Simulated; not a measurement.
**BH3 (triplet): B2PLYP, PBE-QIDH, RPA-PBE over a scan of the distance B1–H3, cc-pVDZ**

Aim: run BH3 (triplet) with these functionals over a scan of the distance B1–H3, and hold them against the top wave-function level at the same points.

Method: cc-pVDZ, all electrons in the functionals, frozen cores in the correlation of double hybrids and RPA; program: unnamed code, Gaussian basis.

The runs, in order: B2PLYP, PBE-QIDH, RPA-PBE, at 0.934 Å; 1.059 Å; 1.186 Å; 1.307 Å; 1.473 Å; 1.624 Å; 1.902 Å; 2.185 Å; 2.644 Å; 3.153 Å; 4.080 Å.

16 further runs of the same task are left out: 15 that didn't finish, 1 set aside as unsound or not needed.

## Step 1: The system

The geometry derives from a PBE0/def2-TZVP stationary point (not a proven minimum). One bond is set to the value named and the two fragments are kept rigid.

4 atoms, charge 0, spin multiplicity 3.

Atoms are counted from 1 here; the program's logs count them from 0.

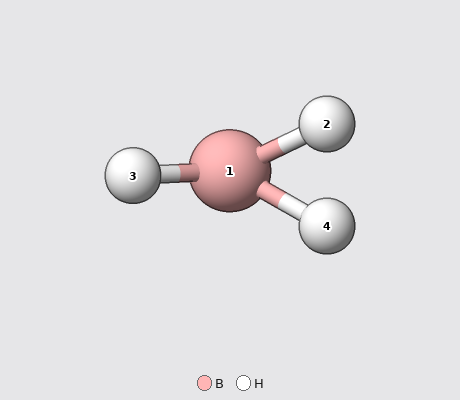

The geometry (boron pink, hydrogen white); atoms are numbered from 1 in the order of the file.

Geometry (Å):

```xyz
4

B    -0.1149    0.0000    0.0891
H     0.3114    0.5391   -0.9919
H     0.6095    0.0000    1.0286
H     0.3113   -0.5391   -0.9919
```

No dispersion term is added.

The geometry shown and the zero of energy belong to the point 1.186 Å. The yardstick, FCI, and other wave-function levels (R restricted, U unrestricted, valence and pair active spaces) come from earlier runs.

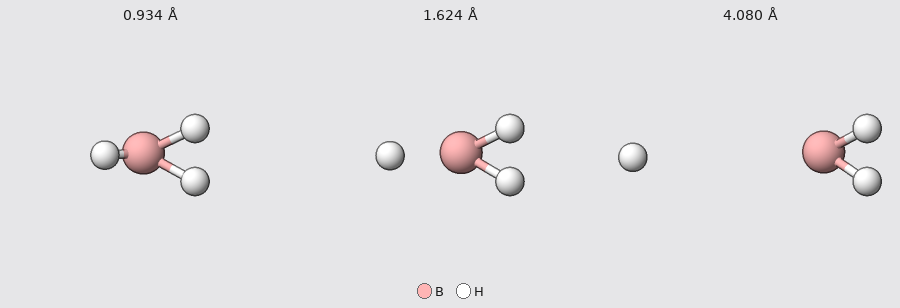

Three points of the scan; sticks are drawn by distance.

## Step 2: B2PLYP, 0.934 Å

File in.yaml:

```yaml
crystal:
  periodic: [false, false, false]
  atoms:
    - {symbol: B, position_ang: [-0.103660, 0.000008, 0.103614]}
    - {symbol: H, position_ang: [0.322650, 0.539087, -0.977325]}
    - {symbol: H, position_ang: [0.466618, -0.000037, 0.843303]}
    - {symbol: H, position_ang: [0.322567, -0.539134, -0.977326]}
basis:
  gaussian: {orbitals: cc-pVDZ}
magnetization: {spin_polarized: true, initial_magnetization: 2}
hamiltonian: {xc: {name: B2PLYP}}
correlation: {electrons: outside_noble_gas}
```

On the command line:

```
$ dft run in.yaml --threads 1 --pin off --events-out ev --progress --plain --max-ram 2393MiB
```

Standard output (excerpt; [...] marks lines left out):

```text
Functional definition: B2PLYP
  name "B2PLYP"
  cite "Grimme, J. Chem. Phys. 124, 034108 (2006) doi:10.1063/1.2148954"
  cite "Becke, Phys. Rev. A 38, 3098 (1988) doi:10.1103/PhysRevA.38.3098"
  cite "Lee, Yang & Parr, Phys. Rev. B 37, 785 (1988) doi:10.1103/PhysRevB.37.785"
[...]
261 factors; integrals over basis functions are off by at most 1.2e-3 eV
[...]
mean field -716.85332523 eV, -26.3438738014 hartree, gradient 5.0e-6 eV, S^2 2.002846; 0 other end points of the search recorded, 0 dependent functions left out
1 core orbitals not correlated: weight in the atoms' cores, before any rotation towards them, 1.000 or more for the frozen orbitals, at most 0.000 for the correlated occupied ones
reference -716.85343497 eV, -26.3438778345 hartree; 4, 2 occupied and 24, 26 virtual orbitals, 261 factors
second order -2.77495992 eV of doubles, -0.00000000 eV of singles
Total energy: -717.60267415 eV, -26.3714118665 hartree
```

It took 0.39 s on 1 thread of Arm Neoverse V2, shared host.

From the report: ⟨S²⟩ of the determinant 2.003 (pure triplet: 2.00).

## Step 3: B2PLYP, 1.059 Å

File in.yaml:

```yaml
crystal:
  periodic: [false, false, false]
  atoms:
    - {symbol: B, position_ang: [-0.109220, 0.000008, 0.096402]}
    - {symbol: H, position_ang: [0.317090, 0.539087, -0.984537]}
    - {symbol: H, position_ang: [0.537379, -0.000042, 0.935086]}
    - {symbol: H, position_ang: [0.317007, -0.539134, -0.984538]}
basis:
  gaussian: {orbitals: cc-pVDZ}
magnetization: {spin_polarized: true, initial_magnetization: 2}
hamiltonian: {xc: {name: B2PLYP}}
correlation: {electrons: outside_noble_gas}
```

Launched as before.

Standard output (excerpt; [...] marks lines left out):

```text
Functional definition: B2PLYP
  name "B2PLYP"
  cite "Grimme, J. Chem. Phys. 124, 034108 (2006) doi:10.1063/1.2148954"
  cite "Becke, Phys. Rev. A 38, 3098 (1988) doi:10.1103/PhysRevA.38.3098"
  cite "Lee, Yang & Parr, Phys. Rev. B 37, 785 (1988) doi:10.1103/PhysRevB.37.785"
[...]
261 factors; integrals over basis functions are off by at most 1.2e-3 eV
[...]
mean field -717.92324970 eV, -26.3831928005 hartree, gradient 7.8e-6 eV, S^2 2.003085; 0 other end points of the search recorded, 0 dependent functions left out
1 core orbitals not correlated: weight in the atoms' cores, before any rotation towards them, 1.000 or more for the frozen orbitals, at most 0.000 for the correlated occupied ones
reference -717.92336118 eV, -26.3831968975 hartree; 4, 2 occupied and 24, 26 virtual orbitals, 261 factors
second order -2.80073041 eV of doubles, -0.00000000 eV of singles
Total energy: -718.67955839 eV, -26.4109866325 hartree
```

Wall time 0.36 s (1 thread of Arm Neoverse V2, shared host).

From the report: ⟨S²⟩ of the determinant 2.003 (pure triplet: 2.00).

## Step 4: B2PLYP, 1.186 Å

File in.yaml:

```yaml
crystal:
  periodic: [false, false, false]
  atoms:
    - {symbol: B, position_ang: [-0.114887, 0.000009, 0.089052]}
    - {symbol: H, position_ang: [0.311423, 0.539087, -0.991887]}
    - {symbol: H, position_ang: [0.609492, -0.000048, 1.028622]}
    - {symbol: H, position_ang: [0.311340, -0.539134, -0.991888]}
basis:
  gaussian: {orbitals: cc-pVDZ}
magnetization: {spin_polarized: true, initial_magnetization: 2}
hamiltonian: {xc: {name: B2PLYP}}
correlation: {electrons: outside_noble_gas}
```

The command is unchanged.

Standard output (excerpt; [...] marks lines left out):

```text
Functional definition: B2PLYP
  name "B2PLYP"
  cite "Grimme, J. Chem. Phys. 124, 034108 (2006) doi:10.1063/1.2148954"
  cite "Becke, Phys. Rev. A 38, 3098 (1988) doi:10.1103/PhysRevA.38.3098"
  cite "Lee, Yang & Parr, Phys. Rev. B 37, 785 (1988) doi:10.1103/PhysRevB.37.785"
[...]
261 factors; integrals over basis functions are off by at most 1.3e-3 eV
[...]
mean field -718.20934755 eV, -26.3937067027 hartree, gradient 3.4e-6 eV, S^2 2.003349; 0 other end points of the search recorded, 0 dependent functions left out
1 core orbitals not correlated: weight in the atoms' cores, before any rotation towards them, 1.000 or more for the frozen orbitals, at most 0.000 for the correlated occupied ones
reference -718.20945921 eV, -26.3937108060 hartree; 4, 2 occupied and 24, 26 virtual orbitals, 261 factors
second order -2.83409221 eV of doubles, -0.00000000 eV of singles
Total energy: -718.97466411 eV, -26.4218315674 hartree
```

Wall time 0.39 s (1 thread of Arm Neoverse V2, shared host).

From the report: ⟨S²⟩ of the determinant 2.003 (pure triplet: 2.00).

## Step 5: B2PLYP, 1.307 Å

File in.yaml:

```yaml
crystal:
  periodic: [false, false, false]
  atoms:
    - {symbol: B, position_ang: [-0.120252, 0.000009, 0.082093]}
    - {symbol: H, position_ang: [0.306058, 0.539088, -0.998846]}
    - {symbol: H, position_ang: [0.677770, -0.000053, 1.117182]}
    - {symbol: H, position_ang: [0.305975, -0.539133, -0.998847]}
basis:
  gaussian: {orbitals: cc-pVDZ}
magnetization: {spin_polarized: true, initial_magnetization: 2}
hamiltonian: {xc: {name: B2PLYP}}
correlation: {electrons: outside_noble_gas}
```

Same command.

Standard output (excerpt; [...] marks lines left out):

```text
Functional definition: B2PLYP
  name "B2PLYP"
  cite "Grimme, J. Chem. Phys. 124, 034108 (2006) doi:10.1063/1.2148954"
  cite "Becke, Phys. Rev. A 38, 3098 (1988) doi:10.1103/PhysRevA.38.3098"
  cite "Lee, Yang & Parr, Phys. Rev. B 37, 785 (1988) doi:10.1103/PhysRevB.37.785"
[...]
261 factors; integrals over basis functions are off by at most 1.3e-3 eV
[...]
mean field -718.07124416 eV, -26.3886314966 hartree, gradient 5.5e-6 eV, S^2 2.003589; 0 other end points of the search recorded, 0 dependent functions left out
1 core orbitals not correlated: weight in the atoms' cores, before any rotation towards them, 1.000 or more for the frozen orbitals, at most 0.000 for the correlated occupied ones
reference -718.07135498 eV, -26.3886355694 hartree; 4, 2 occupied and 24, 26 virtual orbitals, 261 factors
second order -2.86948002 eV of doubles, -0.00000000 eV of singles
Total energy: -718.84611459 eV, -26.4171074597 hartree
```

It took 0.39 s on 1 thread of Arm Neoverse V2, shared host.

From the report: ⟨S²⟩ of the determinant 2.004 (pure triplet: 2.00).

From 1.186 Å: +12.4 kJ/mol.

## Step 6: B2PLYP, 1.473 Å

File in.yaml:

```yaml
crystal:
  periodic: [false, false, false]
  atoms:
    - {symbol: B, position_ang: [-0.127636, 0.000010, 0.072515]}
    - {symbol: H, position_ang: [0.298674, 0.539088, -1.008424]}
    - {symbol: H, position_ang: [0.771741, -0.000061, 1.239069]}
    - {symbol: H, position_ang: [0.298591, -0.539133, -1.008425]}
basis:
  gaussian: {orbitals: cc-pVDZ}
magnetization: {spin_polarized: true, initial_magnetization: 2}
hamiltonian: {xc: {name: B2PLYP}}
correlation: {electrons: outside_noble_gas}
```

Launched as before.

Standard output (excerpt; [...] marks lines left out):

```text
Functional definition: B2PLYP
  name "B2PLYP"
  cite "Grimme, J. Chem. Phys. 124, 034108 (2006) doi:10.1063/1.2148954"
  cite "Becke, Phys. Rev. A 38, 3098 (1988) doi:10.1103/PhysRevA.38.3098"
  cite "Lee, Yang & Parr, Phys. Rev. B 37, 785 (1988) doi:10.1103/PhysRevB.37.785"
[...]
261 factors; integrals over basis functions are off by at most 1.3e-3 eV
[...]
mean field -717.55843051 eV, -26.3697859425 hartree, gradient 3.0e-6 eV, S^2 2.003790; 0 other end points of the search recorded, 0 dependent functions left out
1 core orbitals not correlated: weight in the atoms' cores, before any rotation towards them, 1.000 or more for the frozen orbitals, at most 0.000 for the correlated occupied ones
reference -717.55854231 eV, -26.3697900511 hartree; 4, 2 occupied and 24, 26 virtual orbitals, 261 factors
second order -2.92388368 eV of doubles, -0.00000000 eV of singles
Total energy: -718.34799090 eV, -26.3988017518 hartree
```

Wall time 0.42 s (1 thread of Arm Neoverse V2, shared host).

From the report: ⟨S²⟩ of the determinant 2.004 (pure triplet: 2.00).

From 1.186 Å: +60.5 kJ/mol.

## Step 7: B2PLYP, 1.624 Å

File in.yaml:

```yaml
crystal:
  periodic: [false, false, false]
  atoms:
    - {symbol: B, position_ang: [-0.134353, 0.000010, 0.063802]}
    - {symbol: H, position_ang: [0.291957, 0.539089, -1.017137]}
    - {symbol: H, position_ang: [0.857221, -0.000067, 1.349943]}
    - {symbol: H, position_ang: [0.291874, -0.539132, -1.017138]}
basis:
  gaussian: {orbitals: cc-pVDZ}
magnetization: {spin_polarized: true, initial_magnetization: 2}
hamiltonian: {xc: {name: B2PLYP}}
correlation: {electrons: outside_noble_gas}
```

The command is unchanged.

Standard output (excerpt; [...] marks lines left out):

```text
Functional definition: B2PLYP
  name "B2PLYP"
  cite "Grimme, J. Chem. Phys. 124, 034108 (2006) doi:10.1063/1.2148954"
  cite "Becke, Phys. Rev. A 38, 3098 (1988) doi:10.1103/PhysRevA.38.3098"
  cite "Lee, Yang & Parr, Phys. Rev. B 37, 785 (1988) doi:10.1103/PhysRevB.37.785"
[...]
263 factors; integrals over basis functions are off by at most 1.3e-3 eV
[...]
mean field -716.95610240 eV, -26.3476507928 hartree, gradient 8.7e-6 eV, S^2 2.003606; 0 other end points of the search recorded, 0 dependent functions left out
1 core orbitals not correlated: weight in the atoms' cores, before any rotation towards them, 1.000 or more for the frozen orbitals, at most 0.000 for the correlated occupied ones
reference -716.95621644 eV, -26.3476549838 hartree; 4, 2 occupied and 24, 26 virtual orbitals, 263 factors
second order -2.98223976 eV of doubles, -0.00000000 eV of singles
Total energy: -717.76142118 eV, -26.3772457121 hartree
```

Wall time 0.42 s (1 thread of Arm Neoverse V2, shared host).

From the report: ⟨S²⟩ of the determinant 2.004 (pure triplet: 2.00).

From 1.186 Å: +117.1 kJ/mol.

## Step 8: B2PLYP, 1.902 Å

File in.yaml:

```yaml
crystal:
  periodic: [false, false, false]
  atoms:
    - {symbol: B, position_ang: [-0.146720, 0.000011, 0.047762]}
    - {symbol: H, position_ang: [0.279590, 0.539090, -1.033177]}
    - {symbol: H, position_ang: [1.014594, -0.000080, 1.554067]}
    - {symbol: H, position_ang: [0.279507, -0.539131, -1.033178]}
basis:
  gaussian: {orbitals: cc-pVDZ}
magnetization: {spin_polarized: true, initial_magnetization: 2}
hamiltonian: {xc: {name: B2PLYP}}
correlation: {electrons: outside_noble_gas}
```

Launched as before.

Standard output (excerpt; [...] marks lines left out):

```text
Functional definition: B2PLYP
  name "B2PLYP"
  cite "Grimme, J. Chem. Phys. 124, 034108 (2006) doi:10.1063/1.2148954"
  cite "Becke, Phys. Rev. A 38, 3098 (1988) doi:10.1103/PhysRevA.38.3098"
  cite "Lee, Yang & Parr, Phys. Rev. B 37, 785 (1988) doi:10.1103/PhysRevB.37.785"
[...]
264 factors; integrals over basis functions are off by at most 1.4e-3 eV
[...]
mean field -715.81535336 eV, -26.3057290388 hartree, gradient 3.1e-6 eV, S^2 2.006592; 2 other end points of the search recorded, 0 dependent functions left out
1 core orbitals not correlated: weight in the atoms' cores, before any rotation towards them, 1.000 or more for the frozen orbitals, at most 0.000 for the correlated occupied ones
reference -715.81547240 eV, -26.3057334136 hartree; 4, 2 occupied and 24, 26 virtual orbitals, 264 factors
second order -3.10209745 eV of doubles, -0.00000000 eV of singles
Total energy: -716.65303871 eV, -26.3365134077 hartree
```

Run time: 0.51 s. Hardware: 1 thread of Arm Neoverse V2, shared host.

From the report: ⟨S²⟩ of the determinant 2.007 (pure triplet: 2.00).

From 1.186 Å: +224.0 kJ/mol.

## Step 9: B2PLYP, 2.185 Å

File in.yaml:

```yaml
crystal:
  periodic: [false, false, false]
  atoms:
    - {symbol: B, position_ang: [-0.159309, 0.000012, 0.031433]}
    - {symbol: H, position_ang: [0.267001, 0.539091, -1.049506]}
    - {symbol: H, position_ang: [1.174798, -0.000092, 1.761862]}
    - {symbol: H, position_ang: [0.266918, -0.539130, -1.049507]}
basis:
  gaussian: {orbitals: cc-pVDZ}
magnetization: {spin_polarized: true, initial_magnetization: 2}
hamiltonian: {xc: {name: B2PLYP}}
correlation: {electrons: outside_noble_gas}
```

Launched as before.

Standard output (excerpt; [...] marks lines left out):

```text
Functional definition: B2PLYP
  name "B2PLYP"
  cite "Grimme, J. Chem. Phys. 124, 034108 (2006) doi:10.1063/1.2148954"
  cite "Becke, Phys. Rev. A 38, 3098 (1988) doi:10.1103/PhysRevA.38.3098"
  cite "Lee, Yang & Parr, Phys. Rev. B 37, 785 (1988) doi:10.1103/PhysRevB.37.785"
[...]
262 factors; integrals over basis functions are off by at most 1.5e-3 eV
[...]
mean field -714.94765107 eV, -26.2738415679 hartree, gradient 4.1e-6 eV, S^2 2.173800; 2 other end points of the search recorded, 0 dependent functions left out
1 core orbitals not correlated: weight in the atoms' cores, before any rotation towards them, 1.000 or more for the frozen orbitals, at most 0.000 for the correlated occupied ones
reference -714.94777758 eV, -26.2738462170 hartree; 4, 2 occupied and 24, 26 virtual orbitals, 262 factors
second order -2.74806864 eV of doubles, -0.00000000 eV of singles
Total energy: -715.68975611 eV, -26.3011134251 hartree
```

It took 0.51 s on 1 thread of Arm Neoverse V2, shared host.

From the report: ⟨S²⟩ of the determinant 2.174 (pure triplet: 2.00).

From 1.186 Å: +316.9 kJ/mol.

## Step 10: B2PLYP, 2.644 Å

File in.yaml:

```yaml
crystal:
  periodic: [false, false, false]
  atoms:
    - {symbol: B, position_ang: [-0.179727, 0.000014, 0.004950]}
    - {symbol: H, position_ang: [0.246583, 0.539093, -1.075989]}
    - {symbol: H, position_ang: [1.434634, -0.000112, 2.098888]}
    - {symbol: H, position_ang: [0.246500, -0.539128, -1.075990]}
basis:
  gaussian: {orbitals: cc-pVDZ}
magnetization: {spin_polarized: true, initial_magnetization: 2}
hamiltonian: {xc: {name: B2PLYP}}
correlation: {electrons: outside_noble_gas}
```

Launched as before.

Standard output (excerpt; [...] marks lines left out):

```text
Functional definition: B2PLYP
  name "B2PLYP"
  cite "Grimme, J. Chem. Phys. 124, 034108 (2006) doi:10.1063/1.2148954"
  cite "Becke, Phys. Rev. A 38, 3098 (1988) doi:10.1103/PhysRevA.38.3098"
  cite "Lee, Yang & Parr, Phys. Rev. B 37, 785 (1988) doi:10.1103/PhysRevB.37.785"
[...]
261 factors; integrals over basis functions are off by at most 1.4e-3 eV
[...]
mean field -714.38530041 eV, -26.2531755625 hartree, gradient 2.5e-6 eV, S^2 2.317935; 5 other end points of the search recorded, 0 dependent functions left out
1 core orbitals not correlated: weight in the atoms' cores, before any rotation towards them, 1.000 or more for the frozen orbitals, at most 0.000 for the correlated occupied ones
reference -714.38543692 eV, -26.2531805789 hartree; 4, 2 occupied and 24, 26 virtual orbitals, 261 factors
second order -2.42359263 eV of doubles, -0.00000000 eV of singles
Total energy: -715.03980693 eV, -26.2772282332 hartree
```

Wall time 1 s (1 thread of Arm Neoverse V2, shared host).

From the report: ⟨S²⟩ of the determinant 2.318 (pure triplet: 2.00).

From 1.186 Å: +379.7 kJ/mol.

## Step 11: B2PLYP, 3.153 Å

File in.yaml:

```yaml
crystal:
  periodic: [false, false, false]
  atoms:
    - {symbol: B, position_ang: [-0.202369, 0.000016, -0.024419]}
    - {symbol: H, position_ang: [0.223941, 0.539094, -1.105358]}
    - {symbol: H, position_ang: [1.722774, -0.000135, 2.472626]}
    - {symbol: H, position_ang: [0.223858, -0.539127, -1.105359]}
basis:
  gaussian: {orbitals: cc-pVDZ}
magnetization: {spin_polarized: true, initial_magnetization: 2}
hamiltonian: {xc: {name: B2PLYP}}
correlation: {electrons: outside_noble_gas}
```

Launched as before.

Standard output (excerpt; [...] marks lines left out):

```text
Functional definition: B2PLYP
  name "B2PLYP"
  cite "Grimme, J. Chem. Phys. 124, 034108 (2006) doi:10.1063/1.2148954"
  cite "Becke, Phys. Rev. A 38, 3098 (1988) doi:10.1103/PhysRevA.38.3098"
  cite "Lee, Yang & Parr, Phys. Rev. B 37, 785 (1988) doi:10.1103/PhysRevB.37.785"
[...]
262 factors; integrals over basis functions are off by at most 1.4e-3 eV
[...]
mean field -714.21974805 eV, -26.2470916252 hartree, gradient 1.1e-6 eV, S^2 2.321091; 8 other end points of the search recorded, 0 dependent functions left out
1 core orbitals not correlated: weight in the atoms' cores, before any rotation towards them, 1.000 or more for the frozen orbitals, at most 0.000 for the correlated occupied ones
reference -714.21988946 eV, -26.2470968218 hartree; 4, 2 occupied and 24, 26 virtual orbitals, 262 factors
second order -2.38788181 eV of doubles, -0.00000000 eV of singles
Total energy: -714.86461754 eV, -26.2707901421 hartree
```

It took 1.3 s on 1 thread of Arm Neoverse V2, shared host.

From the report: ⟨S²⟩ of the determinant 2.321 (pure triplet: 2.00).

From 1.186 Å: +396.6 kJ/mol.

## Step 12: B2PLYP, 4.080 Å

File in.yaml:

```yaml
crystal:
  periodic: [false, false, false]
  atoms:
    - {symbol: B, position_ang: [-0.243605, 0.000019, -0.077905]}
    - {symbol: H, position_ang: [0.182705, 0.539098, -1.158844]}
    - {symbol: H, position_ang: [2.247541, -0.000176, 3.153285]}
    - {symbol: H, position_ang: [0.182622, -0.539123, -1.158845]}
basis:
  gaussian: {orbitals: cc-pVDZ}
magnetization: {spin_polarized: true, initial_magnetization: 2}
hamiltonian: {xc: {name: B2PLYP}}
correlation: {electrons: outside_noble_gas}
```

Launched as before.

Standard output (excerpt; [...] marks lines left out):

```text
Functional definition: B2PLYP
  name "B2PLYP"
  cite "Grimme, J. Chem. Phys. 124, 034108 (2006) doi:10.1063/1.2148954"
  cite "Becke, Phys. Rev. A 38, 3098 (1988) doi:10.1103/PhysRevA.38.3098"
  cite "Lee, Yang & Parr, Phys. Rev. B 37, 785 (1988) doi:10.1103/PhysRevB.37.785"
[...]
262 factors; integrals over basis functions are off by at most 1.4e-3 eV
[...]
mean field -714.16451191 eV, -26.2450617348 hartree, gradient 1.8e-6 eV, S^2 2.305511; 8 other end points of the search recorded, 0 dependent functions left out
1 core orbitals not correlated: weight in the atoms' cores, before any rotation towards them, 1.000 or more for the frozen orbitals, at most 0.000 for the correlated occupied ones
reference -714.16466574 eV, -26.2450673879 hartree; 4, 2 occupied and 24, 26 virtual orbitals, 262 factors
second order -2.39373891 eV of doubles, -0.00000000 eV of singles
Total energy: -714.81097525 eV, -26.2688188242 hartree
```

Run time: 1.2 s. Hardware: 1 thread of Arm Neoverse V2, shared host.

From the report: ⟨S²⟩ of the determinant 2.306 (pure triplet: 2.00).

From 1.186 Å: +401.7 kJ/mol.

## Step 13: PBE-QIDH, 0.934 Å

File in.yaml:

```yaml
crystal:
  periodic: [false, false, false]
  atoms:
    - {symbol: B, position_ang: [-0.103660, 0.000008, 0.103614]}
    - {symbol: H, position_ang: [0.322650, 0.539087, -0.977325]}
    - {symbol: H, position_ang: [0.466618, -0.000037, 0.843303]}
    - {symbol: H, position_ang: [0.322567, -0.539134, -0.977326]}
basis:
  gaussian: {orbitals: cc-pVDZ}
magnetization: {spin_polarized: true, initial_magnetization: 2}
hamiltonian: {xc: {name: PBE-QIDH}}
correlation: {electrons: outside_noble_gas}
```

Same command.

Standard output (excerpt; [...] marks lines left out):

```text
Functional definition: PBE-QIDH
  name "PBE-QIDH"
  cite "Brémond, Sancho-García, Pérez-Jiménez & Adamo, J. Chem. Phys. 141, 031101 (2014) doi:10.1063/1.4890314"
  cite "Perdew, Burke & Ernzerhof, Phys. Rev. Lett. 77, 3865 (1996) doi:10.1103/PhysRevLett.77.3865"
[...]
261 factors; integrals over basis functions are off by at most 1.2e-3 eV
[...]
mean field -716.48944996 eV, -26.3305016319 hartree, gradient 5.0e-6 eV, S^2 2.003887; 0 other end points of the search recorded, 0 dependent functions left out
1 core orbitals not correlated: weight in the atoms' cores, before any rotation towards them, 1.000 or more for the frozen orbitals, at most 0.000 for the correlated occupied ones
reference -716.48945861 eV, -26.3305019500 hartree; 4, 2 occupied and 24, 26 virtual orbitals, 261 factors
second order -2.57791070 eV of doubles, -0.00000000 eV of singles
Total energy: -717.34876218 eV, -26.3620807737 hartree
```

Wall time 0.39 s (1 thread of Arm Neoverse V2, shared host).

From the report: ⟨S²⟩ of the determinant 2.004 (pure triplet: 2.00).

(Continued in part 2 of 3.)
